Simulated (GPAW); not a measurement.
# A GW chain in GPAW: CdTe (F-43m)

How does a plane-wave GW calculation on CdTe (F-43m) run from the first input to the gap?

Program: GPAW 26.7.0. Level of theory: LDA and many-body steps on it, plane waves. Results are calculated unless marked as measured.

**The experiments to reproduce.**

- Gap 1.32 ± 0.02 eV: direct optical gap from Tauc analysis, 2.5 h deposition; UV-vis diffuse reflectance; film (electrodeposited 2.5 h on FTO, nearly stoichiometric) (“Electrodeposition of CdTe Thin Films for Solar Energy Water Splitting”, 2020, pmc:7177234).

- Gap 1.592 eV: near-band-edge L1 bound-exciton energy extrapolated to 0 K (Varshni), slightly below the true gap; temperature-dependent photoluminescence; 0 K; bulk crystal (vertical Bridgman single crystal) (“Photoluminescence characteristics of Cd1-xMnxTe single crystals grown by the vertical Bridgman method”, 2012, pmc:3275455).

- Gap 1.48 ± 0.02 eV: direct optical gap from Tauc analysis, 1.5 h deposition; UV-vis diffuse reflectance; film (electrodeposited 1.5 h on FTO, Te-rich) (“Electrodeposition of CdTe Thin Films for Solar Energy Water Splitting”, 2020, pmc:7177234).

## 1. Starting point

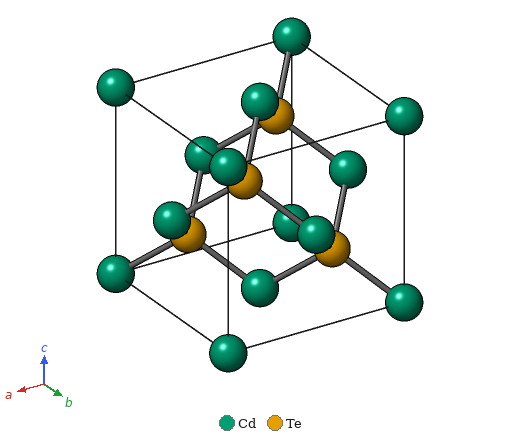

The starting structure, seen from a free direction (cadmium teal, tellurium orange). This picture shows the conventional cell, with its axes. Bonds to atoms that aren't drawn are left out. Some periodic images of atoms are drawn too.

As a file:

```cif
data_structure
_symmetry_space_group_name_H-M 'P 1'
_symmetry_Int_Tables_number 1
_cell_length_a 4.5821
_cell_length_b 4.5821
_cell_length_c 4.5821
_cell_angle_alpha 60.000
_cell_angle_beta 60.000
_cell_angle_gamma 60.000
_cell_volume 68.02
loop_
_atom_site_label
_atom_site_type_symbol
_atom_site_fract_x
_atom_site_fract_y
_atom_site_fract_z
_atom_site_occupancy
Cd1 Cd 0.00000 0.00000 0.00000 1
Te2 Te 0.25000 0.25000 0.25000 1
```

The cell and positions come from the Crystallography Open Database and are kept as given unless a step says otherwise. Spin-orbit coupling is left out unless a step names it.

## 2. Ground state

This step: GPAW 26.7.0; DFT, LDA, plane waves, PAW.

The ground-state density comes first.

Contents of run.py:

```python
import json
import numpy as np
from gpaw.mpi import world
from ase import Atoms
from gpaw import GPAW, PW, FermiDirac

atoms = Atoms(['Cd', 'Te'],
    cell=[[0.0000000000, 3.2400000000, 3.2400000000],
      [3.2400000000, 0.0000000000, 3.2400000000],
      [3.2400000000, 3.2400000000, 0.0000000000]],
    scaled_positions=[[0.0000000000, 0.0000000000, 0.0000000000],
      [0.2500000000, 0.2500000000, 0.2500000000]],
    pbc=(True, True, True))
calc = GPAW(mode=PW(450),
    xc='LDA',
    kpts={'size': (6, 6, 6), 'gamma': True},
    occupations=FermiDirac(0.001),
    nbands=-7,
    convergence={'density': 1e-6, 'bands': -3},
    maxiter=100,
    txt='gs.txt')
atoms.calc = calc
res = {'energy': atoms.get_potential_energy()}
kpts = calc.get_ibz_k_points()
res['kpts'] = kpts
res['eigenvalues'] = [calc.get_eigenvalues(kpt=k) for k in range(len(kpts))]
res['n_electrons'] = calc.get_number_of_electrons()
calc.write('gs.gpw')

if world.rank == 0:
    with open('result.json', 'w') as f:
        json.dump(res, f, default=lambda x: x.tolist())
```

Run with:

```sh
> mpirun -n 8 gpaw python run.py
```

Numbers of over 12 decimals in the logs are rounded to 6 here.

Output:

```text
__  _  _
 | _ |_)|_||  |
 |__||  | ||/\| - 26.7.0

Input parameters:
  mode=PW(ecut=450.000000),
  convergence={'density': 1e-06, 'bands': -3},
  kpts=MonkhorstPack(size=(6, 6, 6), gamma=True),
  maxiter=100,
  nbands=-7,
  occupations=Occupations(name='fermi-dirac', width=0.001, fixmagmom=False),
  xc=XC(name='LDA')
  [... matrices ...]
Diagonalizing LCAO Hamiltonian
Converting LCAO to pw mode

            Te

       Cd

Atoms  # Å, Bohr magnetons
|   | symbol |        x |        y |        z |    initial magnetic moments |
| 0 |     Cd | 0.000000 | 0.000000 | 0.000000 | ( 0.0000,  0.0000,  0.0000) |
| 1 |     Te | 1.620000 | 1.620000 | 1.620000 | ( 0.0000,  0.0000,  0.0000) |

Unit cell  # Å
| periodic |        x |        y |        z |  lengths |    angles |
|      yes | 0.000000 | 3.240000 | 3.240000 | 4.582052 | 60.000000 |
|      yes | 3.240000 | 0.000000 | 3.240000 | 4.582052 | 60.000000 |
|      yes | 3.240000 | 3.240000 | 0.000000 | 4.582052 | 60.000000 |

Number of symmetries: 24
Symmetry operations  # r_c * U_cc + t_c -> r_c
|    | kind |            matrix            |
|  0 |  E   |  1, 0, 0,  0, 1, 0,  0, 0, 1 |
|  1 |  σ   |  1, 0, 0,  0, 0, 1,  0, 1, 0 |
|  2 |  σ   |  1, 0,-1,  0, 1,-1,  0, 0,-1 |
|  3 |  C3  |  1, 0,-1,  0, 0,-1,  0, 1,-1 |
|  4 |  C3  |  1,-1, 0,  0,-1, 1,  0,-1, 0 |
|  5 |  σ   |  1,-1, 0,  0,-1, 0,  0,-1, 1 |
|  6 |  σ   |  0, 1, 0,  1, 0, 0,  0, 0, 1 |
|  7 |  C3  |  0, 1, 0,  0, 0, 1,  1, 0, 0 |
|  8 |  C2  |  0, 1,-1,  1, 0,-1,  0, 0,-1 |
|  9 |  S4  |  0, 1,-1,  0, 0,-1,  1, 0,-1 |
| 10 |  C3  |  0, 0, 1,  1, 0, 0,  0, 1, 0 |
| 11 |  σ   |  0, 0, 1,  0, 1, 0,  1, 0, 0 |
| 12 |  S4  |  0, 0,-1,  1, 0,-1,  0, 1,-1 |
| 13 |  C3  |  0, 0,-1,  0, 1,-1,  1, 0,-1 |
| 14 |  S4  |  0,-1, 1,  1,-1, 0,  0,-1, 0 |
| 15 |  C2  |  0,-1, 1,  0,-1, 0,  1,-1, 0 |
| 16 |  C3  |  0,-1, 0,  1,-1, 0,  0,-1, 1 |
| 17 |  S4  |  0,-1, 0,  0,-1, 1,  1,-1, 0 |
| 18 |  S4  | -1, 1, 0, -1, 0, 1, -1, 0, 0 |
| 19 |  C3  | -1, 1, 0, -1, 0, 0, -1, 0, 1 |
| 20 |  C3  | -1, 0, 1, -1, 1, 0, -1, 0, 0 |
| 21 |  S4  | -1, 0, 1, -1, 0, 0, -1, 1, 0 |
| 22 |  σ   | -1, 0, 0, -1, 1, 0, -1, 0, 1 |
| 23 |  C2  | -1, 0, 0, -1, 0, 1, -1, 1, 0 |

BZ-sampling:
  Number of BZ points: 216
  Number of IBZ points: 16

  Monkhorst-Pack size: [6, 6, 6]
  Monkhorst-Pack shift: [0.083333, 0.083333, 0.083333]

K-points  # in reciprocal-cell coordinates
|     |                                coordinates |     weight |
|   0 | (  0.00000000,   0.00000000,   0.00000000) | 0.00462963 |
|   1 | (  0.16666667,   0.16666667,   0.00000000) | 0.02777778 |
|   2 | (  0.16666667,   0.16666667,   0.16666667) | 0.03703704 |
|   3 | (  0.33333333,   0.16666667,   0.16666667) | 0.05555556 |
|   4 | (  0.33333333,   0.33333333,  -0.33333333) | 0.05555556 |
|   5 | (  0.33333333,   0.33333333,   0.00000000) | 0.02777778 |
|   6 | (  0.33333333,   0.33333333,   0.16666667) | 0.11111111 |
|   7 | (  0.33333333,   0.33333333,   0.33333333) | 0.03703704 |
|   8 | (  0.50000000,   0.33333333,  -0.33333333) | 0.11111111 |
|   9 | (  0.50000000,   0.33333333,  -0.16666667) | 0.05555556 |
| ... |                                            |            |
|  15 | (  0.50000000,   0.50000000,   0.50000000) | 0.01851852 |

Plane wave coefficients: 1488
Cutoff: 450.000000 eV

Spin-components: 1 (collinear spins)
Bands:           16
Projectors:      11
Spin-degeneracy: 2
Datatype:        complex128

  Storage: CPU
  Wave functions: 5_976_064 bytes (747_008 per core)
  Projectors: 8_217_088 bytes (1_027_136 per core)
  [... matrices ...]
Parallelization:
  kpt:    8
  domain: 1
  band:   1

Density:
  Valence electrons: 18.0
  Components: 1
  Grid points: [24 24 24]
  Charge: 0.0  # |e|

Potential:
  Grid points: [24 24 24]

species:
  Cd:
    name:    Cadmium
    Z:       48.0
    valence: 12
    core:    36
    charge:  0.0  # [|e|]
    compensation charges:
      type: gauss
      rc: 0.38  # [Å]
      lmax: 2
    cutoffs:
      filter: 2.12  # [Å]
      core: 2.62  # [Å]
    projectors
    | kind |    occ | energy [eV] | rcut [Å] |
    |   5s |  2.000 |      -5.950 |    1.191 |
    |   5p |  0.000 |      -1.328 |    1.228 |
    |   4d | 10.000 |     -11.904 |    1.164 |
    |    s |        |      21.261 |    1.191 |
    |    p |        |      25.883 |    1.228 |
    |    d |        |      15.307 |    1.164 |

    Using partial waves for Cd as LCAO basis

  Te:
    name:    Tellurium
    Z:       52.0
    valence: 6
    core:    46
    charge:  0.0  # [|e|]
    compensation charges:
      type: gauss
      rc: 0.36  # [Å]
      lmax: 2
    cutoffs:
      filter: 2.09  # [Å]
      core: 3.17  # [Å]
    projectors
    | kind |    occ | energy [eV] | rcut [Å] |
    |   5s |  2.000 |     -15.337 |    1.180 |
    |   5p |  4.000 |      -6.113 |    1.196 |
    |    s |        |      11.875 |    1.180 |
    |    p |        |      21.098 |    1.196 |
    |    d |        |       0.000 |    1.238 |

    Using partial waves for Te as LCAO basis

Reference energy: -336673.462795  # eV

eigensolver:
  PPCG
  Converge bands: -3
  niter=2

density mixing:
  MSR1-Mixer
  Pratt-step length: 0.05
  Maximum mixing coefficient: 0.75
  Old densities: 10
  SVD Regularization: 0.005
  Good broyden scale: 1.0
  Trust region scale: 1.0
  Backstep threshold: 4.0
  History deletion threshold: 6.0
  Fourier metric: weight=20.0, sigma=0.015

occupation numbers:
  Fermi-Dirac:
    width: 0.0010  # eV

poisson solver:
  ecut: 3600.000000  # eV

xc functional:
  name: None

Initialization done in: 1.245 s

convergence criteria:
- Maximum integral of absolute [dens]ity change: 1e-06 electrons / valence electron
- Maximum [total energy] change in last 3 cyles: 0.0005 eV / valence electron
- Maximum integral of absolute [eigenst]ate change: 4e-08 eV^2 / valence electron
maximum number of iterations: 100

SCF iterations
|iter     |     time |      energy | eigst |  dens |
|iter:   1|  |   -6.510820 | +0.71 |       |
|iter:   2|  |   -6.466296 | -0.53 | -1.28 |
|iter:   3|  |   -6.288285 | -1.44 | -1.32 |
|iter:   4|  |   -6.282777 | -3.24 | -1.79 |
|iter:   5|  |   -6.281662c| -3.67 | -2.27 |
|iter:   6|  |   -6.281658c| -5.38 | -2.98 |
|iter:   7|  |   -6.281659c| -6.79 | -3.57 |
|iter:   8|  |   -6.281659c| -7.89c| -4.44 |
|iter:   9|  |   -6.281659c| -8.63c| -5.39 |
|iter:  10|  |   -6.281659c| -9.24c| -6.07c|

Converged in 10 steps
SCF loop duration: 1.803 s (0.180 s/step)
Energy contributions relative to reference atoms: (reference = -336673.462795)
  [... matrices ...]
Energy contributions:
  Kinetic:          14.892182
  Coulomb:         -13.758907
  Zero:              0.245517
  External:          0.000000
  Xc:               -7.660450
  Entropy:          -0.000000
  Spinorbit:         0.000000
  ----------------------------
  Free energy:      -6.281659
  Extrapolated:     -6.281659

dipole moment: (-26.098339, -26.098339, -26.098339)  # |e|*Ang

Fermi level: 3.654
Eigenvalues  # (at kpt = [0.000, 0.000, 0.000])
| band index |      eig [eV] | occ [0-2] |
|          0 |        -7.838 |     2.000 |
|          1 |        -4.801 |     2.000 |
|          2 |        -4.801 |     2.000 |
|          3 |        -4.801 |     2.000 |
|          4 |        -4.534 |     2.000 |
|          5 |        -4.534 |     2.000 |
|          6 |         3.428 |     2.000 |
|          7 |         3.428 |     2.000 |
|          8 |         3.428 |     2.000 |
|          9 |         3.938 |     0.000 |
|         10 |         7.940 |     0.000 |
|         11 |         7.940 |     0.000 |
|         12 |         7.940 |     0.000 |
|         13 |        10.635 |     0.000 |
|         14 |        12.942 |     0.000 |
|         15 |        12.942 |     0.000 |

Gap: 0.511 eV
Transition (v -> c):
  (s=0, k=0, n=8, [0.00, 0.00, 0.00]) -> (s=0, k=0, n=9, [0.00, 0.00, 0.00])
No difference between direct/indirect transitions
# Writing to gs.gpw (mode='')
  [... matrices ...]
```

Run time: 5.4 s. Hardware: 8 MPI ranks of Arm Neoverse N1, shared host; peak memory 1.2 GiB; 42 s of CPU time.

Numbers from this step:

| Quantity | Value |
| --- | --- |
| total energy | -6.282 eV |
| gap | 0.5106 eV |
| k of the valence top | 0, 0, 0 |
| k of the conduction bottom | 0, 0, 0 |
| least direct gap | 0.5106 eV |

The gap is direct, at Γ.

## 3. Bands along the symmetry lines

The cheap functional maps the bands first; the places of the edges decide which points the dearer methods must see.

Contents of run.py:

```python
import json
import numpy as np
from gpaw.mpi import world
from gpaw import GPAW

path = [[0.000000, 0.000000, 0.000000],
    [-0.062500, -0.062500, 0.000000],
    [-0.125000, -0.125000, 0.000000],
    [-0.187500, -0.187500, 0.000000],
    [-0.250000, -0.250000, 0.000000],
    [-0.312500, -0.312500, 0.000000],
    [-0.375000, -0.375000, 0.000000],
    [-0.437500, -0.437500, 0.000000],
    [-0.500000, -0.500000, 0.000000],
    [-0.484375, -0.484375, 0.031250],
    [-0.468750, -0.468750, 0.062500],
    [-0.453125, -0.453125, 0.093750],
    [-0.437500, -0.437500, 0.125000],
    [-0.421875, -0.421875, 0.156250],
    [-0.406250, -0.406250, 0.187500],
    [-0.390625, -0.390625, 0.218750],
    [-0.375000, -0.375000, 0.250000],
    [-0.375000, 0.000000, 0.375000],
    [-0.328125, 0.000000, 0.328125],
    [-0.281250, 0.000000, 0.281250],
    [-0.234375, 0.000000, 0.234375],
    [-0.187500, 0.000000, 0.187500],
    [-0.140625, 0.000000, 0.140625],
    [-0.093750, 0.000000, 0.093750],
    [-0.046875, 0.000000, 0.046875],
    [0.000000, 0.000000, 0.000000],
    [0.000000, 0.000000, 0.062500],
    [0.000000, 0.000000, 0.125000],
    [0.000000, 0.000000, 0.187500],
    [0.000000, 0.000000, 0.250000],
    [0.000000, 0.000000, 0.312500],
    [0.000000, 0.000000, 0.375000],
    [0.000000, 0.000000, 0.437500],
    [0.000000, 0.000000, 0.500000],
    [-0.062500, -0.031250, 0.468750],
    [-0.125000, -0.062500, 0.437500],
    [-0.187500, -0.093750, 0.406250],
    [-0.250000, -0.125000, 0.375000],
    [-0.312500, -0.156250, 0.343750],
    [-0.375000, -0.187500, 0.312500],
    [-0.437500, -0.218750, 0.281250],
    [-0.500000, -0.250000, 0.250000],
    [-0.500000, -0.281250, 0.218750],
    [-0.500000, -0.312500, 0.187500],
    [-0.500000, -0.343750, 0.156250],
    [-0.500000, -0.375000, 0.125000],
    [-0.500000, -0.406250, 0.093750],
    [-0.500000, -0.437500, 0.062500],
    [-0.500000, -0.468750, 0.031250],
    [-0.500000, -0.500000, 0.000000]]
calc = GPAW('gs.gpw').fixed_density(kpts=path,
    symmetry='off',
    nbands=19,
    convergence={'bands': 15},
    txt='bands.txt')
res = {}
kpts = calc.get_ibz_k_points()
res['kpts'] = kpts
res['eigenvalues'] = [calc.get_eigenvalues(kpt=k) for k in range(len(kpts))]
res['n_electrons'] = calc.get_number_of_electrons()

if world.rank == 0:
    with open('result.json', 'w') as f:
        json.dump(res, f, default=lambda x: x.tolist())
```

Run with:

```sh
> mpirun -n 8 gpaw python run.py
```

Output:

```text
Diagonalizing LCAO Hamiltonian
Converting LCAO to pw mode
convergence criteria:
- Maximum integral of absolute [eigenst]ate change: 4e-08 eV^2 / valence electron
maximum number of iterations: 100

SCF iterations
|iter     |     time |      energy | eigst |  dens |
|iter:   1|  |             | +1.90 |       |
|iter:   2|  |             | +0.19 |       |
|iter:   3|  |             | -0.85 |       |
[...]
|iter:   7|  |             | -5.45 |       |
|iter:   8|  |             | -6.52 |       |
|iter:   9|  |             | -7.48c|       |
SCF steps: 9
  __  _  _
 | _ |_)|_||  |
 |__||  | ||/\| - 26.7.0

Input parameters:
  mode=PW(ecut=450.000000),
  convergence={'bands': 15},
  gpts=array([24, 24, 24]),
  kpts=KPoints(kpts=array([[ 0.      ,  0.      ,  0.      ],
         [-0.0625  , -0.0625  ,  0.      ],
         [-0.125   , -0.125   ,  0.      ],
         [-0.1875  , -0.1875  ,  0.      ],
[...]
[-0.484375, -0.484375,  0.03125 ],
[...]
[-0.453125, -0.453125,  0.09375 ],
[...]
[-0.421875, -0.421875,  0.15625 ],
[...]
[-0.390625, -0.390625,  0.21875 ],
[...]
[-0.328125,  0.      ,  0.328125],
[...]
[-0.234375,  0.      ,  0.234375],
[...]
[-0.140625,  0.      ,  0.140625],
[...]
[-0.046875,  0.      ,  0.046875],
         [ 0.      ,  0.      ,  0.      ],
         [ 0.      ,  0.      ,  0.0625  ],
         [ 0.      ,  0.      ,  0.125   ],
[...]
[ 0.      ,  0.      ,  0.4375  ],
         [ 0.      ,  0.      ,  0.5     ],
[...]
[-0.5     , -0.4375  ,  0.0625  ],
         [-0.5     , -0.46875 ,  0.03125 ],
         [-0.5     , -0.5     ,  0.      ]])),
  maxiter=100,
  nbands=19,
  occupations=Occupations(name='fermi-dirac', width=0.001, fixmagmom=False),
  parallel={},
  symmetry=Symmetry(point_group=False, time_reversal=False),
  xc=XC(name='LDA')
  [... matrices ...]
timing:  # [seconds]
  Total: 0.047  # ━━━━━━━━━━━━━━━━━━━━━━━━━━━━━━━━━━━━━━━━━━━━━━━━━━━━━━━━━━━
```

Run time: 8.8 s. Hardware: 8 MPI ranks; peak memory 1.3 GiB; 70 s of CPU time.

Numbers from this step:

- gap: 0.5106 eV
- k of the valence top: 0, 0, 0
- k of the conduction bottom: 0, 0, 0
- least direct gap: 0.5106 eV

The gap is 0.511 eV, as in the run before at this level.

Electronic bands along the path, in eV, zero at the top of the highest filled band:

| point | band 6 | band 7 | band 8 | band 9 | band 10 | band 11 | band 12 | band 13 |
| --- | --- | --- | --- | --- | --- | --- | --- | --- |
| Γ | -7.96 | 0.00 | 0.00 | 0.00 | 0.51 | 4.51 | 4.51 | 4.51 |
| X | -7.49 | -4.39 | -1.90 | -1.90 | 2.45 | 2.56 | 8.61 | 8.99 |
| U | -7.44 | -4.29 | -2.60 | -1.57 | 2.76 | 4.40 | 7.20 | 7.38 |
| jump to K | -7.44 | -4.29 | -2.60 | -1.57 | 2.76 | 4.40 | 7.20 | 7.38 |
| Γ | -7.96 | 0.00 | 0.00 | 0.00 | 0.51 | 4.51 | 4.51 | 4.51 |
| L | -7.62 | -4.51 | -0.79 | -0.79 | 1.64 | 5.12 | 5.12 | 6.85 |
| W | -7.40 | -4.27 | -2.36 | -2.25 | 4.15 | 4.57 | 5.41 | 6.19 |
| X | -7.49 | -4.39 | -1.90 | -1.90 | 2.45 | 2.56 | 8.61 | 8.99 |

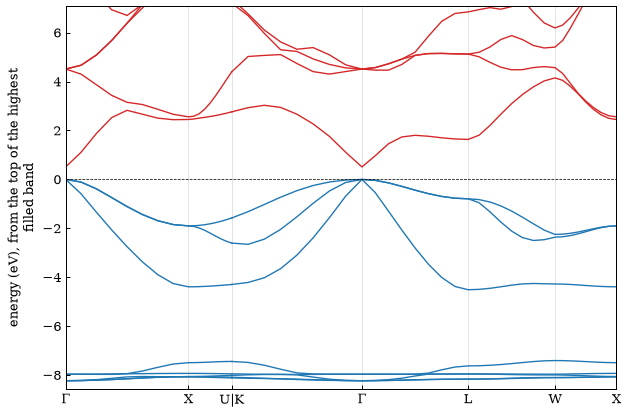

Electronic bands along the path; lines of filled and empty bands in two colours.

## 4. Empty states on the mesh, 4×4×4 mesh, 293 bands

The sums over transitions need many empty states on a uniform mesh; this step solves for them.

Contents of run.py:

```python
import json
import numpy as np
from gpaw.mpi import world
from gpaw import GPAW

calc = GPAW('gs.gpw').fixed_density(kpts={'size': (4, 4, 4), 'gamma': True},
    parallel={'domain': 1, 'band': 1},
    txt='nscf.txt')
calc.diagonalize_full_hamiltonian(nbands=293)
calc.write('full.gpw', mode='all')
res = {}
kpts = calc.get_ibz_k_points()
res['kpts'] = kpts
res['eigenvalues'] = [calc.get_eigenvalues(kpt=k) for k in range(len(kpts))]
res['n_electrons'] = calc.get_number_of_electrons()

if world.rank == 0:
    with open('result.json', 'w') as f:
        json.dump(res, f, default=lambda x: x.tolist())
```

Run with:

```sh
> mpirun -n 8 gpaw python run.py
```

Output:

```text
Diagonalizing LCAO Hamiltonian
Converting LCAO to pw mode
convergence criteria:
- Maximum integral of absolute [eigenst]ate change: 4e-08 eV^2 / valence electron
maximum number of iterations: 100

SCF iterations
|iter     |     time |      energy | eigst |  dens |
|iter:   1|  |             | +0.68 |       |
|iter:   2|  |             | -0.37 |       |
|iter:   3|  |             | -2.12 |       |
|iter:   4|  |             | -3.41 |       |
|iter:   5|  |             | -4.73 |       |
|iter:   6|  |             | -5.89 |       |
|iter:   7|  |             | -7.00 |       |
|iter:   8|  |             | -7.56c|       |
SCF steps: 8
  __  _  _
 | _ |_)|_||  |
 |__||  | ||/\| - 26.7.0

Input parameters:
  mode=PW(ecut=450.000000),
  convergence={'density': 1e-06, 'bands': -3},
  gpts=array([24, 24, 24]),
  kpts=MonkhorstPack(size=(4, 4, 4), gamma=True),
  maxiter=100,
  nbands=16,
  occupations=Occupations(name='fermi-dirac', width=0.001, fixmagmom=False),
  parallel={'domain': 1, 'band': 1},
  xc=XC(name='LDA')
Matrix size: 1459x1459
# Writing to full.gpw (mode='all')
  [... matrices ...]

timing:  # [seconds]
  Total: 6.067  # ━━━━━━━━━━━━━━━━━━━━━━━━━━━━━━━━━━━━━━━━━━━━━━━━━━━━━━━━━━━
```

Elapsed: 10 s, on 8 MPI ranks; peak memory 2.4 GiB.

This step gave:

| Item | Value |
| --- | --- |
| gap | 0.5106 eV |
| k of the valence top | 0, 0, 0 |
| k of the conduction bottom | 0, 0, 0 |
| least direct gap | 0.5106 eV |
| k points computed | 8 |
| lowest point of the top converged band, above the valence top | 137.9897 eV |

On this mesh the gap is 0.511 eV.

(Part 1 of 2 ends here.)

[Paths, hosts, dates, memory and timing lines, banners, echoed tables and standing remarks are left out of the program output.]

[Logs are printed without paths, hosts, clocks, repeated set-up lines and the standing remarks that a program may print on its own settings, such as how far it seeks lower states.]

[Runs of the session that timed out or met a known fault of the program may be left out.]

[Hosts, paths, dates, database ids (printed as entryN), source tags and the programs' standing remarks are cut or masked in the printed files.]
